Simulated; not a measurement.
# Ga_Al (site 2) (+1) in a 96-atom cell of Al3GaN4 (Pm)

How does the lattice of Al3GaN4 (Pm) respond to Ga_Al (site 2) at charge +1, and which states lie at the filling edge? The model is a cell of 96 host atoms with 1 Al taken out and 1 Ga put in.

Method: plane-wave PAW DFT, PBEsol; relaxation and single points of a defect supercell at fixed charge in a uniform background.

**1. The structure**

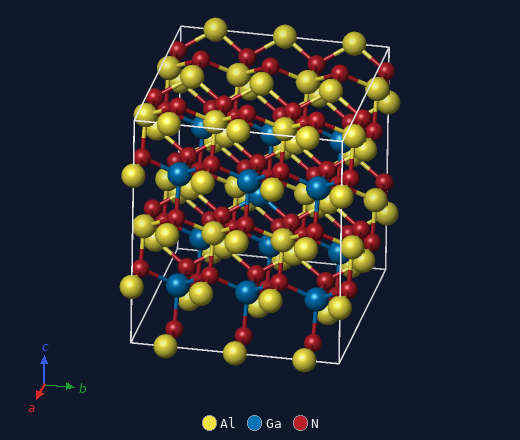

The starting structure, seen slightly off an axis (aluminium yellow, gallium blue, nitrogen red). Some periodic images of atoms are drawn too.

The cell holds 96 atoms: 35 Al, 13 Ga and 48 N. Its edges and angles: a = 10.087 Å, b = 9.390 Å, c = 10.836 Å, α = 90.0°, β = 90.0°, γ = 90.0°. It derives from Al3GaN4 (space group Pm). Nearest the centre at fractional (0.501, 0.667, 0.666): Ga91 at 0.00 Å, N93 at 1.90 Å, N78 at 1.90 Å, N94 at 1.90 Å, N48 at 1.91 Å, Al89 at 3.10 Å, Al73 at 3.10 Å, Ga92 at 3.10 Å. The cell carries charge +1.

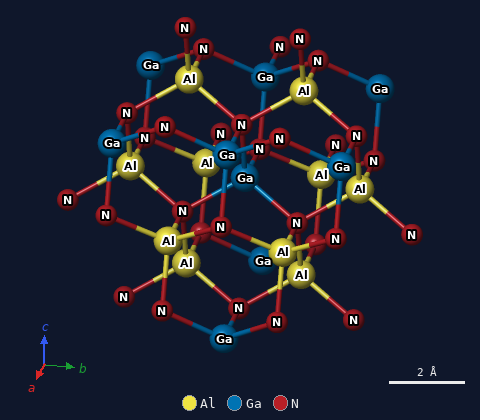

The atoms within 5 Å of the centre.

Known beforehand: the electronic dielectric constant, (4.99, 4.79, 4.80), and the static one, (9.98, 8.63, 8.67), computed on the host (DFPT, PBEsol).

The cell's shortest repeat is 9.4 Å.

Spin is on, and the cell's moment is fixed at 1 μB.

**2. Relaxation, PBEsol**

Each atom starts 0.05 Å or so off its site in a random direction: a symmetric start keeps its symmetry, and would miss off-centre moves and Jahn–Teller distortions. Forces are taken at one point at (¼, ¼, ¼). The cell holds 1 electron fewer than the neutral one, with a uniform background that keeps it neutral on the whole. The electron count is odd, so at least one spin is unpaired; this run locks the moment at 1 μB.

Contents of qp1_M1.relax/input.yaml:

```yaml
crystal:
  lattice:
    - [10.08692036, 0.0, 0.00025278]
    - [0.0, 9.39015678, 0.0]
    - [-0.00644816, 0.0, 10.83601904]
  atoms:
    - { symbol: Al, position: [0.25011429, 0.16666667, 0.08366547] }
    - { symbol: Al, position: [0.00045975, 0.16666667, 0.41740262] }
    - { symbol: Al, position: [0.00054363, 0.0, 0.16584607] }
    - { symbol: Ga, position: [0.24970976, 0.0, 0.33310101] }
    - { symbol: "N", position: [0.05558729, 0.0, 0.33316331] }
    - { symbol: "N", position: [0.06122767, 0.16666667, 0.08357752] }
    - { symbol: "N", position: [0.31256195, 0.16666667, 0.42009678] }
    - { symbol: "N", position: [0.31159516, 0.0, 0.16314772] }
    - { symbol: Al, position: [0.25011429, 0.16666667, 0.58366547] }
    - { symbol: Al, position: [0.00045975, 0.16666667, 0.91740262] }
    - { symbol: Al, position: [0.00054363, 0.0, 0.66584607] }
    - { symbol: Ga, position: [0.24970976, 0.0, 0.83310101] }
    - { symbol: "N", position: [0.05558729, 0.0, 0.83316331] }
    - { symbol: "N", position: [0.06122767, 0.16666667, 0.58357752] }
    - { symbol: "N", position: [0.31256195, 0.16666667, 0.92009678] }
    - { symbol: "N", position: [0.31159516, 0.0, 0.66314772] }
    - { symbol: Al, position: [0.25011429, 0.5, 0.08366547] }
    - { symbol: Al, position: [0.00045975, 0.5, 0.41740262] }
    - { symbol: Al, position: [0.00054363, 0.33333333, 0.16584607] }
    - { symbol: Ga, position: [0.24970976, 0.33333333, 0.33310101] }
    - { symbol: "N", position: [0.05558729, 0.33333333, 0.33316331] }
    - { symbol: "N", position: [0.06122767, 0.5, 0.08357752] }
    - { symbol: "N", position: [0.31256195, 0.5, 0.42009678] }
    - { symbol: "N", position: [0.31159516, 0.33333333, 0.16314772] }
    - { symbol: Al, position: [0.25011429, 0.5, 0.58366547] }
    - { symbol: Al, position: [0.00045975, 0.5, 0.91740262] }
    - { symbol: Al, position: [0.00054363, 0.33333333, 0.66584607] }
    - { symbol: Ga, position: [0.24970976, 0.33333333, 0.83310101] }
    - { symbol: "N", position: [0.05558729, 0.33333333, 0.83316331] }
    - { symbol: "N", position: [0.06122767, 0.5, 0.58357752] }
    - { symbol: "N", position: [0.31256195, 0.5, 0.92009678] }
    - { symbol: "N", position: [0.31159516, 0.33333333, 0.66314772] }
    - { symbol: Al, position: [0.25011429, 0.83333333, 0.08366547] }
    - { symbol: Al, position: [0.00045975, 0.83333333, 0.41740262] }
    - { symbol: Al, position: [0.00054363, 0.66666667, 0.16584607] }
    - { symbol: Ga, position: [0.24970976, 0.66666667, 0.33310101] }
    - { symbol: "N", position: [0.05558729, 0.66666667, 0.33316331] }
    - { symbol: "N", position: [0.06122767, 0.83333333, 0.08357752] }
    - { symbol: "N", position: [0.31256195, 0.83333333, 0.42009678] }
    - { symbol: "N", position: [0.31159516, 0.66666667, 0.16314772] }
    - { symbol: Al, position: [0.25011429, 0.83333333, 0.58366547] }
    - { symbol: Al, position: [0.00045975, 0.83333333, 0.91740262] }
    - { symbol: Al, position: [0.00054363, 0.66666667, 0.66584607] }
    - { symbol: Ga, position: [0.24970976, 0.66666667, 0.83310101] }
    - { symbol: "N", position: [0.05558729, 0.66666667, 0.83316331] }
    - { symbol: "N", position: [0.06122767, 0.83333333, 0.58357752] }
    - { symbol: "N", position: [0.31256195, 0.83333333, 0.92009678] }
    - { symbol: "N", position: [0.31159516, 0.66666667, 0.66314772] }
    - { symbol: Al, position: [0.75011429, 0.16666667, 0.08366547] }
    - { symbol: Al, position: [0.50045975, 0.16666667, 0.41740262] }
    - { symbol: Al, position: [0.50054363, 0.0, 0.16584607] }
    - { symbol: Ga, position: [0.74970976, 0.0, 0.33310101] }
    - { symbol: "N", position: [0.55558729, 0.0, 0.33316331] }
    - { symbol: "N", position: [0.56122767, 0.16666667, 0.08357752] }
    - { symbol: "N", position: [0.81256195, 0.16666667, 0.42009678] }
    - { symbol: "N", position: [0.81159516, 0.0, 0.16314772] }
    - { symbol: Al, position: [0.75011429, 0.16666667, 0.58366547] }
    - { symbol: Al, position: [0.50045975, 0.16666667, 0.91740262] }
    - { symbol: Al, position: [0.50054363, 0.0, 0.66584607] }
    - { symbol: Ga, position: [0.74970976, 0.0, 0.83310101] }
    - { symbol: "N", position: [0.55558729, 0.0, 0.83316331] }
    - { symbol: "N", position: [0.56122767, 0.16666667, 0.58357752] }
    - { symbol: "N", position: [0.81256195, 0.16666667, 0.92009678] }
    - { symbol: "N", position: [0.81159516, 0.0, 0.66314772] }
    - { symbol: Al, position: [0.75011429, 0.5, 0.08366547] }
    - { symbol: Al, position: [0.50045975, 0.5, 0.41740262] }
    - { symbol: Al, position: [0.50054363, 0.33333333, 0.16584607] }
    - { symbol: Ga, position: [0.74970976, 0.33333333, 0.33310101] }
    - { symbol: "N", position: [0.55558729, 0.33333333, 0.33316331] }
    - { symbol: "N", position: [0.56122767, 0.5, 0.08357752] }
    - { symbol: "N", position: [0.81256195, 0.5, 0.42009678] }
    - { symbol: "N", position: [0.81159516, 0.33333333, 0.16314772] }
    - { symbol: Al, position: [0.75011429, 0.5, 0.58366547] }
    - { symbol: Al, position: [0.50045975, 0.5, 0.91740262] }
    - { symbol: Al, position: [0.50054363, 0.33333333, 0.66584607] }
    - { symbol: Ga, position: [0.74970976, 0.33333333, 0.83310101] }
    - { symbol: "N", position: [0.55558729, 0.33333333, 0.83316331] }
    - { symbol: "N", position: [0.56122767, 0.5, 0.58357752] }
    - { symbol: "N", position: [0.81256195, 0.5, 0.92009678] }
    - { symbol: "N", position: [0.81159516, 0.33333333, 0.66314772] }
    - { symbol: Al, position: [0.75011429, 0.83333333, 0.08366547] }
    - { symbol: Al, position: [0.50045975, 0.83333333, 0.41740262] }
    - { symbol: Al, position: [0.50054363, 0.66666667, 0.16584607] }
    - { symbol: Ga, position: [0.74970976, 0.66666667, 0.33310101] }
    - { symbol: "N", position: [0.55558729, 0.66666667, 0.33316331] }
    - { symbol: "N", position: [0.56122767, 0.83333333, 0.08357752] }
    - { symbol: "N", position: [0.81256195, 0.83333333, 0.42009678] }
    - { symbol: "N", position: [0.81159516, 0.66666667, 0.16314772] }
    - { symbol: Al, position: [0.75011429, 0.83333333, 0.58366547] }
    - { symbol: Al, position: [0.50045975, 0.83333333, 0.91740262] }
    - { symbol: Ga, position: [0.50054363, 0.66666667, 0.66584607] }
    - { symbol: Ga, position: [0.74970976, 0.66666667, 0.83310101] }
    - { symbol: "N", position: [0.55558729, 0.66666667, 0.83316331] }
    - { symbol: "N", position: [0.56122767, 0.83333333, 0.58357752] }
    - { symbol: "N", position: [0.81256195, 0.83333333, 0.92009678] }
    - { symbol: "N", position: [0.81159516, 0.66666667, 0.66314772] }
  host:
    repeats: [2, 3, 2]
    atoms:
      - { symbol: Al, position: [0.50022857, 0.5, 0.16733093] }
      - { symbol: Al, position: [0.00091951, 0.5, 0.83480524] }
      # ... 6 more atoms of the perfect host
total_charge: 1
basis:
  ecutwfc: 420
  xc_grid: 2
hamiltonian:
  xc: pbesol
kpoints:
  mp_grid: { grid: [1, 1, 1], shift: [0.25, 0.25, 0.25] }
magnetization:
  spin_polarized: true
  initial_magnetization: 1
  spin_locking: { lock_magnetization: hard }
scf:
  occupations: { method: fixed }
  max_iter: 100
output:
  forces: true
  charged_corrections:
    epsilon: [4.99, 4.79, 4.8]
    static_epsilon: [9.98, 8.63, 8.67]
    defect_position: [0.500544, 0.666667, 0.665846]
relax:
  f_tol: 0.02
  max_steps: 80
  random_displacement: { amplitude: 0.05, seed: 3521 }
checkpoint:
  write: "../qp1_M1.relax.run"
  compress: false
  write_wavefunctions: true
  write_every: 100000
```

Launch:

```bash
$ dft run input.yaml --threads 4 --pin off --max-ram 7536MiB --backend cpu --events-out ev --progress --plain --runs-dir out
```

Numbers of over 12 decimals in the logs are rounded to 6 here.

Output:

```text
[... repeated set-up lines and file paths are left out, and long positions are rounded to six places ...]
Engine: dft, aarch64-unknown-linux-gnu
Pseudopotentials: kind: paw
Pseudopotential: Al, paw, valence charge 3, recommended cutoff 420 eV (normal), Al.paw
Pseudopotential: Ga, paw, valence charge 13, recommended cutoff 420 eV (normal), Ga.paw
Pseudopotential: N, paw, valence charge 5, recommended cutoff 420 eV (normal), N.paw
Functional definition: PBEsol
  exchange = pbesol_x
  correlation = pbesol_c
Crystal: 96 atoms, lattice volume = 1026.364 Å³
Basis set: ecut = 420 eV, 20007 PW (Γ), exchange–correlation on 144×128×150 points (8 copies of the dense FFT grid, shifted against one another)
Bands: 353, of which v1, the nominal top of the filled ones, is band 257 counted from 1 (256 counted from 0)
Symmetry: 1 space group operations
k-points: 1
Non-local potential: Al, projectors of the file, l = 0: 2, l = 1: 2, l = 2: 1
Non-local potential: Ga, projectors of the file, l = 0: 2, l = 1: 2, l = 2: 3, l = 3: 1
Non-local potential: N, projectors of the file, l = 0: 2, l = 1: 2, l = 2: 1
PAW form: soft (Blöchl's): semilocal exchange-correlation on the pseudo side does not see the compensation charge
PAW frozen core: Al, regenerated for the run's functional, and the local potential with it (the file was generated under x = pbe(κ = 0.804, μ = 0.219515), c = pbe(β = 0.066725))
PAW frozen core: Ga, regenerated for the run's functional, and the local potential with it (the file was generated under x = pbe(κ = 0.804, μ = 0.219515), c = pbe(β = 0.066725))
PAW frozen core: N, regenerated for the run's functional, and the local potential with it (the file was generated under x = pbe(κ = 0.804, μ = 0.219515), c = pbe(β = 0.066725))
PAW one-centre angular grid: Al, 110 points (default); XC on 64 Gauss nodes
PAW one-centre angular grid: Ga, 590 points (default); XC on 64 Gauss nodes
PAW one-centre angular grid: N, 110 points (default); XC on 64 Gauss nodes
Initial density: superposition of atomic densities (chi_scale 0.1, normalization cell, long waves kept (reshape's long-wave potential 0.21 eV rms))
Starting moments: Σ|m| = 1 μB on 96 of 96 sites
Initial wavefunctions: pseudopotential atomic-orbital guess
Functional: x = pbesol(κ = 0.804, μ = 0.123457), c = pbesol(β = 0.046)
SCF iter   1: F=—  HF=-85365.489443 eV  |F-HF|=—  |Δ(HF+E_count)|=         —  Δρ=6.27e-2 (↑6.27e-2 ↓6.23e-2)  dr2=1.76e2  dr2_m=4.51e-2  M=1.000 μB ∫|m|=1.014 μB  β_m=0.30  ethr=3.10e-3  ⟨swp⟩=4.0  Hψ=2116  notcnv=0  defer=188
preconditioner: auto → Resta (q_TF=auto, 2.430 Å⁻¹)  ε∞=3.7  [insulator: Δε(μ)=0.113 eV  Ē_g=15.976 eV  n_scr=252 (ndim 8)  ℏωp=26.3 eV  f_vac=0.000  ε∞_Penn≈3.7]
spin=Collinear: Resta preconditioning applied to the charge; magnetization (m = ρ↑ − ρ↓) channel mixes plain (no charge-response kernel on spin).
SCF iter   2: F=—  HF=-85325.248232 eV  |F-HF|=—  |Δ(HF+E_count)|=    4.02e1  Δρ=3.31e-2 (↑3.31e-2 ↓3.29e-2)  dr2=4.71e1  dr2_m=9.37e-3  M=1.000 μB ∫|m|=1.023 μB  β_m=0.44  ethr=3.10e-3  ⟨swp⟩=2.0  Hψ=1242  notcnv=0  defer=188
SCF iter   3: F=—  HF=-85311.237513 eV  |F-HF|=—  |Δ(HF+E_count)|=    1.40e1  Δρ=1.26e-2 (↑1.25e-2 ↓1.26e-2)  dr2=4.05e0  dr2_m=2.46e-3  M=1.000 μB ∫|m|=1.067 μB  β_m=0.67  ethr=3.10e-3  ⟨swp⟩=2.5  Hψ=1045  notcnv=0  defer=188
SCF iter   4: F=—  HF=-85310.303092 eV  |F-HF|=—  |Δ(HF+E_count)|=   9.34e-1  Δρ=3.93e-3 (↑2.81e-3 ↓3.93e-3)  dr2=5.18e-1  dr2_m=7.96e-3  M=1.000 μB ∫|m|=1.120 μB  β_m=0.59  ethr=7.89e-4  ⟨swp⟩=3.0  Hψ=1232  notcnv=0  defer=188
SCF iter   5: F=—  HF=-85310.227665 eV  |F-HF|=—  |Δ(HF+E_count)|=   7.54e-2  Δρ=1.32e-3 (↑1.13e-3 ↓1.32e-3)  dr2=3.69e-2  dr2_m=1.00e-3  M=1.000 μB ∫|m|=1.119 μB  β_m=0.79  ethr=1.01e-4  ⟨swp⟩=3.0  Hψ=955  notcnv=0  defer=189
SCF iter   6: F=—  HF=-85310.245501 eV  |F-HF|=—  |Δ(HF+E_count)|=   1.78e-2  Δρ=1.13e-3 (↑5.73e-4 ↓1.13e-3)  dr2=4.35e-2  dr2_m=1.34e-3  M=1.000 μB ∫|m|=1.126 μB  β_m=0.67  ethr=7.19e-6  ⟨swp⟩=3.0  Hψ=1016  notcnv=0  defer=189
SCF iter   7: F=—  HF=-85310.240452 eV  |F-HF|=—  |Δ(HF+E_count)|=   5.05e-3  Δρ=3.79e-4 (↑1.84e-4 ↓3.79e-4)  dr2=3.49e-3  dr2_m=2.14e-4  M=1.000 μB ∫|m|=1.126 μB  β_m=0.63  ethr=7.19e-6  ⟨swp⟩=3.0  Hψ=817  notcnv=0  defer=189
SCF iter   8: F=—  HF=-85310.240535 eV  |F-HF|=—  |Δ(HF+E_count)|=   8.26e-5  Δρ=1.98e-4 (↑8.95e-5 ↓1.98e-4)  dr2=9.75e-4  dr2_m=5.23e-5  M=1.000 μB ∫|m|=1.127 μB  β_m=0.54  ethr=6.80e-7  ⟨swp⟩=3.0  Hψ=1204  notcnv=0  defer=189
SCF iter   9: F=—  HF=-85310.240468 eV  |F-HF|=—  |Δ(HF+E_count)|=   6.64e-5  Δρ=4.46e-5 (↑3.91e-5 ↓4.46e-5)  dr2=5.71e-5  dr2_m=1.60e-6  M=1.000 μB ∫|m|=1.127 μB  β_m=0.73  ethr=1.90e-7  ⟨swp⟩=2.0  Hψ=657  notcnv=0  defer=189
SCF iter  10: F=—  HF=-85310.240513 eV  |F-HF|=—  |Δ(HF+E_count)|=   4.44e-5  Δρ=2.73e-5 (↑2.40e-5 ↓2.73e-5)  dr2=2.80e-5  dr2_m=1.75e-7  M=1.000 μB ∫|m|=1.127 μB  β_m=0.64  ethr=1.95e-9  ⟨swp⟩=3.0  Hψ=1740  notcnv=0
SCF iter  11: F=—  HF=-85310.240511 eV  |F-HF|=—  |Δ(HF+E_count)|=   1.98e-6  Δρ=1.08e-5 (↑7.72e-6 ↓1.08e-5)  dr2=3.15e-6  dr2_m=1.27e-7  M=1.000 μB ∫|m|=1.127 μB  β_m=0.59  ethr=1.95e-9  ⟨swp⟩=2.0  Hψ=1748  notcnv=0
[...]
relax step   2: F+E_penalty+E_count = -85311.99094830 eV  Δ(F+E_penalty+E_count) = -1.750e0 eV  max|allowed force component| = 1.141e0 eV/Å  Δτ_max = 0.0462 Å  (7 SCF iters, dr2 threshold 1.00e-4 eV, accepted)
relax step   3: F+E_penalty+E_count = -85312.76105331 eV  Δ(F+E_penalty+E_count) = -7.701e-1 eV  max|allowed force component| = 4.554e-2 eV/Å  Δτ_max = 0.0487 Å  (7 SCF iters, dr2 threshold 8.13e-5 eV, accepted)
relax step   4: F+E_penalty+E_count = -85312.76105466 eV  Δ(F+E_penalty+E_count) = -1.353e-6 eV  max|allowed force component| = 4.542e-2 eV/Å  Δτ_max = 0.0000 Å  (5 SCF iters, accepted)
relax step   5: F+E_penalty+E_count = -85312.69280150 eV  Δ(F+E_penalty+E_count) = +6.825e-2 eV  max|allowed force component| = 3.214e-1 eV/Å  Δτ_max = 0.0209 Å  (9 SCF iters, rejected (line search))
relax step   6: F+E_penalty+E_count = -85312.76386982 eV  Δ(F+E_penalty+E_count) = -2.815e-3 eV  max|allowed force component| = 2.094e-2 eV/Å  Δτ_max = 0.0049 Å  (10 SCF iters, accepted)
[...]
relax step   7: F+E_penalty+E_count = -85312.76437931 eV  Δ(F+E_penalty+E_count) = -5.095e-4 eV  max|allowed force component| = 1.236e-2 eV/Å  Δτ_max = 0.0017 Å  (8 SCF iters, accepted)
NSCF: frozen V_eff on 1 k-points
the band table was solved once a step of the walk had ended and its energy, with any forces and stress, was formed, with the checks that follow a solve (3302 applications of the Hamiltonian). They found nothing against the state; [...]
SCF converged after 8 iterations
Stability checked in part: among states of this total moment the steps that led to this state did not find it unstable. No probe was made; neither looks for a lower state of another moment (fixed_total_moment; see scf.lower_state_search)
Magnetization: 1.0000 μB (257.0000 up, 256.0000 down)
Absolute magnetization: 1.1310 μB (∫|ρ↑−ρ↓|, with the PAW one-centre terms)
Spin contamination: 0.0003 ħ² per cell (⟨S²⟩ above its minimum at these occupations)
Per-site moments (μB) at R_I (Å): [(0.000256758, 0.776290), (0.000182469, 0.781230), (9.247799690935959e-5, 0.782116), [... 93 left out ...]
Free energy (F): -85312.764379 eV
Harris-Foulkes:  -85312.764379 eV  (|F-HF|=5.40e-9)
Internal energy: -85312.764379 eV  (E = F + TS)
E sigma→0 (E₀):  -85312.764379 eV
Fermi energy:    7.581945 (↑ 7.565249, ↓ 7.581945) eV
--- Per-component energies (eV) ---
  E_band       = 235.906616
  E_kinetic    = 8747.090533
  E_local      = -40151.947446  (includes V_loc(G=0)·N_el)
  E_nonlocal   = 8128.912597
  E_hartree    = 17749.043136
  E_xc         = -5173.564261
  E_vxc        = -5487.908897  (∫ρ·V_xc dr)
  E_paw        = -47208.376276  (= ΣΔE_a)
  E_vpaw       = -6498.331120  (= ΣTr[D̂ρ^β])
  E_aug_tail   = 0.003464  (compensation charges beyond the density's cutoff)
  E_ewald      = -27417.163448
  E_core_change = 13.237321  (= ΣΔE_core)
  E_smearing   = -0.000000  (= −TS)
  E_closure    = -0.000000  (closes the sum)
  E_deformation_potential = 17.440917  (in the stress; not in F)
  Σ components = -85312.764379   (vs F -85312.764379, Δ=0.00e0)
--- Forces (eV/Å), atoms counted from 1 ---
  atom   1  Al    -0.01099133     0.00554694    -0.00055002
  atom   2  Al     0.00702403    -0.00587146     0.00301915
  [... 22 atoms left out ...]
  atom  25  Al    -0.00967871     0.00520725     0.00479099
  [... 15 atoms left out ...]
  atom  41  Al    -0.01214305     0.00320941     0.00524888
  [... 6 atoms left out ...]
  atom  48  N      0.00817937     0.00025545    -0.00479734
  [... 24 atoms left out ...]
  atom  73  Al    -0.00580778     0.00317821     0.00396866
  [... 4 atoms left out ...]
  atom  78  N      0.00905309    -0.00083492    -0.00564549
  [... 10 atoms left out ...]
  atom  89  Al    -0.00402968     0.00481971     0.00168237
  [... 1 atom left out ...]
  atom  91  Ga    -0.00683504    -0.00339658     0.00174738
  atom  92  Ga    -0.00542665     0.00186412     0.00182599
  atom  93  N      0.00878756     0.00569389     0.00249812
  atom  94  N      0.00788586     0.00219035    -0.00207489
  [... 2 atoms left out ...]
  max |Σ_I F_I| component: 2.67e-4 eV/Å
--- Charged-cell corrections in eV (Makov–Payne, q = +1.000 e, ε = [9.980, 8.630, 8.670]) ---
  F (periodic)     = -85312.764379  (uncorrected; the corrections below are reported, never added to it)
  E_corr1          = +0.221687  (monopole, q²α_M/2ε̄L, of the cell on which ε is isotropic)
  F Makov-Payne    = -85312.542693  (F + E_corr1; no measured alignment; for a localised charge, not one spread in a band: unchecked)
  no potential alignment in this run, which stands beside a crystal: run the host's input off dft write-host-input, and read the two finished runs by dft place-levels (neither reads a slab, a wire or a sheet, whose cell leaves a vacuum)
--- Band table (eV) ---
  k-point 0 ↑: bands = ["-7.4728", "-7.1479", "-7.0946", "-7.0424", [... 345 left out ...] "17.4829", "17.4957", "17.5454", "17.5647"]
  k-point 0 ↓: bands = ["-7.4509", "-7.1247", "-7.0707", "-7.0194", [... 345 left out ...] "17.4912", "17.5043", "17.5535", "17.5734"]
--- Relaxed structure (7 steps of the walk, 6 accepted, 0 SCFs on fresh bases) ---
  F+E_penalty+E_count = -85312.76437931 eV   max|allowed force component| = 1.236e-2 eV/Å
  atoms:
    - { symbol: Al, position: [0.249816, 0.167275, 0.083955] }
    - { symbol: Al, position: [0.000578, 0.167103, 0.417893] }
    [... 22 atoms left out ...]
    - { symbol: Al, position: [0.248649, 0.499821, 0.583579] }
    [... 15 atoms left out ...]
    - { symbol: Al, position: [0.248821, 0.834793, 0.583586] }
    [... 6 atoms left out ...]
    - { symbol: N, position: [0.306051, 0.666930, 0.663864] }
    [... 24 atoms left out ...]
    - { symbol: Al, position: [0.750805, 0.500444, 0.583690] }
    [... 4 atoms left out ...]
    - { symbol: N, position: [0.562463, 0.496604, 0.582150] }
    [... 10 atoms left out ...]
    - { symbol: Al, position: [0.750845, 0.834399, 0.583724] }
    [... 1 atom left out ...]
    - { symbol: Ga, position: [0.499590, 0.667056, 0.666264] }
    - { symbol: Ga, position: [0.750329, 0.667437, 0.833440] }
    - { symbol: N, position: [0.557040, 0.666974, 0.837355] }
    - { symbol: N, position: [0.562484, 0.837263, 0.582180] }
    [... 2 atoms left out ...]
```

Wall time 5.9 min (4 threads of Arm Neoverse V1, shared host); peak memory 3.9 GiB.

(Continued in part 2 of 2.)

[Logs are printed without paths, hosts, clocks, repeated set-up lines and the standing remarks that a program may print on its own settings, such as how far it seeks lower states.]

[Hosts, paths, dates, database ids (printed as entryN), source tags and the programs' standing remarks are cut or masked in the printed files.]

[A defect's name tells the site on which it was built; relaxed atoms can leave that site.]

[For some hosts the program warned that the k-mesh of the response run may be too coarse for force constants and the static dielectric constant; such warnings are not shown here.]
